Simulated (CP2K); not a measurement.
**TaRu: 6 runs along one coordinate**

System: TaRu (Pm-3m, 2 atoms in the cell).
Method: Kohn-Sham DFT of a periodic cell, LDA, GTH-PADE with UZH-TZVP basis, no spin polarisation (CP2K 2026.2).

The 6 runs differ only in the geometry, by an even scaling of the cell at fixed fractional positions. The structure derives from an entry of the Crystallography Open Database.

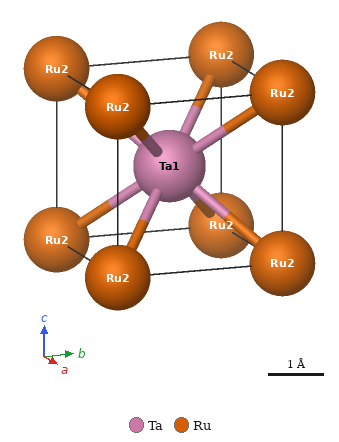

Figure 1. The structure of run 4 (ball-and-stick view of the cell of the calculation, seen slightly off an axis; atoms are numbered from 1 in the order of the input). An atom can appear more than once, as a periodic image.

### Input of run 4
```
&GLOBAL
  PROJECT taru_eos
  RUN_TYPE ENERGY_FORCE
  PRINT_LEVEL LOW
&END GLOBAL
&FORCE_EVAL
  METHOD QS
  STRESS_TENSOR ANALYTICAL
  &DFT
    BASIS_SET_FILE_NAME BASIS_MOLOPT_UZH
    POTENTIAL_FILE_NAME GTH_POTENTIALS
    WFN_RESTART_FILE_NAME previous-RESTART.kp
    &MGRID
      CUTOFF 450
      REL_CUTOFF 60
      NGRIDS 5
    &END MGRID
    &QS
      METHOD GPW
      EPS_DEFAULT 1.0E-10
    &END QS
    &KPOINTS
      SCHEME MONKHORST-PACK 8 8 8
      GAMMA_CENTERED T
      SYMMETRY T
      SYMMETRY_BACKEND SPGLIB
    &END KPOINTS
    &SCF
      SCF_GUESS RESTART
      EPS_SCF 1.0E-6
      MAX_SCF 100
      ADDED_MOS 16
      CHOLESKY OFF
      EPS_EIGVAL 1.0E-7
      &DIAGONALIZATION ON
        ALGORITHM STANDARD
      &END DIAGONALIZATION
      &MIXING ON
        METHOD BROYDEN_MIXING
        ALPHA 0.4
        BETA 1.5
        NBUFFER 8
      &END MIXING
      &SMEAR ON
        METHOD METHFESSEL_PAXTON
        SIGMA [eV] 0.1
      &END SMEAR
    &END SCF
    &XC
      &XC_FUNCTIONAL
        &LDA_X
        &END LDA_X
        &LDA_C_PW
        &END LDA_C_PW
      &END XC_FUNCTIONAL
    &END XC
    &PRINT
      &KPOINTS ON
      &END KPOINTS
      &MULLIKEN ON
      &END MULLIKEN
      &MO ON
        ENERGIES T
        OCCUPATION_NUMBERS T
        &EACH
          QS_SCF 0
        &END EACH
        ADD_LAST NUMERIC
      &END MO
    &END PRINT
  &END DFT
  &SUBSYS
    &CELL
      A 3.2081065754 0.0000000000 0.0000000000
      B 0.0000000000 3.2081065754 0.0000000000
      C 0.0000000000 0.0000000000 3.2081065754
      PERIODIC XYZ
    &END CELL
    &COORD
      Ta  1.6040532877 1.6040532877 1.6040532877
      Ru  0.0000000000 0.0000000000 0.0000000000
    &END COORD
    &KIND Ta
      BASIS_SET TZVP-MOLOPT-PBE-GTH-q13
      POTENTIAL GTH-PADE-q13
    &END KIND
    &KIND Ru
      BASIS_SET TZVP-MOLOPT-PBE-GTH-q16
      POTENTIAL GTH-PADE-q16
    &END KIND
    &PRINT
      &ATOMIC_COORDINATES ON
      &END ATOMIC_COORDINATES
      &CELL ON
      &END CELL
      &SYMMETRY ON
      &END SYMMETRY
    &END PRINT
  &END SUBSYS
  &PRINT
    &FORCES ON
    &END FORCES
    &STRESS_TENSOR ON
    &END STRESS_TENSOR
  &END PRINT
&END FORCE_EVAL
```

Command:
```bash
OMP_NUM_THREADS=1 cp2k.psmp -i taru_eos.inp -o taru_eos.out
```

Run 5 differs from it as follows:
```diff
-      A 3.2081065754 0.0000000000 0.0000000000
-      B 0.0000000000 3.2081065754 0.0000000000
-      C 0.0000000000 0.0000000000 3.2081065754
+      A 3.2289390200 0.0000000000 0.0000000000
+      B 0.0000000000 3.2289390200 0.0000000000
+      C 0.0000000000 0.0000000000 3.2289390200
-      Ta  1.6040532877 1.6040532877 1.6040532877
+      Ta  1.6144695100 1.6144695100 1.6144695100
```

### Results, with one run withheld

```tsv
run	volume per atom (Å³)	free energy per atom, from the lowest run given (meV)	pressure (GPa)
1	15.214	0.49	2.74
2	15.538	0.00	−2.24
3	15.861	9.41	−7.05
4	16.509	56.31	−15.99
5	16.833	?	?
6	17.156	137.19	−23.85
```

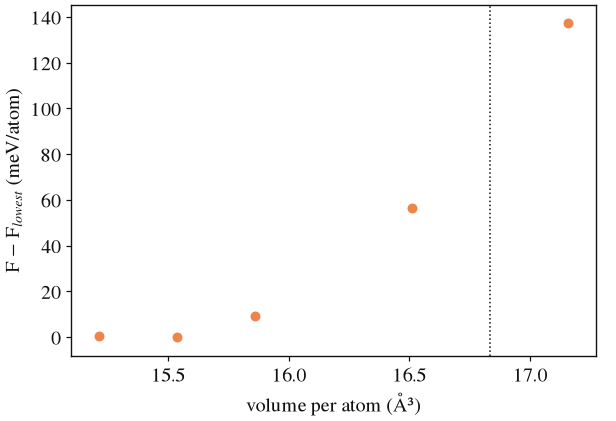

Figure 2. Free energy per atom of the runs given; the dotted line marks run 5.

Estimate the energy of run 5 from the others.

A cubic polynomial in V^(−2/3) (the Birch–Murnaghan form), fitted to the 5 runs given, misses them by at most 0.01 meV per atom. With x = V^(−2/3) − 0.15729 Å⁻², it reads F = 18.177 − 9046.8 x + 1.1004e+06 x² − 8.4111e+06 x³ (meV per atom). At run 5 it gives 92.79 meV per atom, and the run itself gives 92.79. The slope of the fit gives a pressure −dF/dV of −20.07 GPa there, and the run prints −20.06 GPa. The fit has its minimum at 15.391 Å³ per atom, where V d²F/dV² gives 240 GPa: the bulk modulus at this level, since symmetry fixes the shape and the positions.

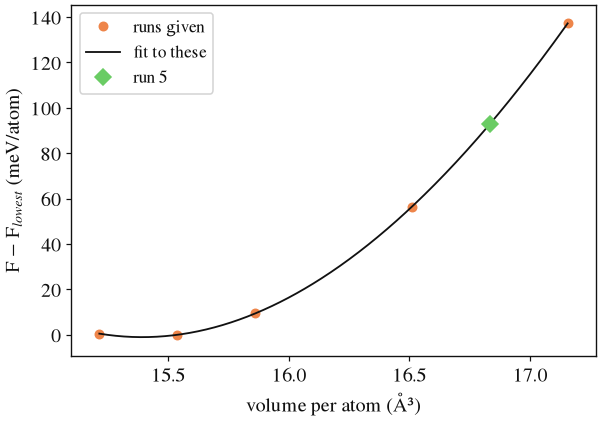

Figure 3. The fit and the withheld run.

### Some lines of the output (run 5)
```
[...]
 CELL| Volume [angstrom^3]:                                            33.665071
 CELL_REF| Volume [angstrom^3]:                                        33.665071
  Step     Update method      Time    Convergence         Total energy    Change
  Smearing free energy correction:                             -0.00005347610547
  Fermi energy:                                                 0.55189938461818
  Total energy:                                              -153.22573015010403
 MO| E(Fermi):            0.551899 a.u.         15.017946 eV
 MO| Band gap:            0.034125 a.u.          0.928575 eV
 MO| Band gap:            0.071385 a.u.          1.942481 eV
```

Notes: Spin–orbit coupling is left out, which matters for Ta.

Time and hardware: 6 timed runs behind this (LDA single point; inputs of 2 atoms) took 70 s to 1.9 min of wall time each (median 71 s), on one thread of Arm Neoverse V2. The hosts were shared with other jobs, which can slow a run.
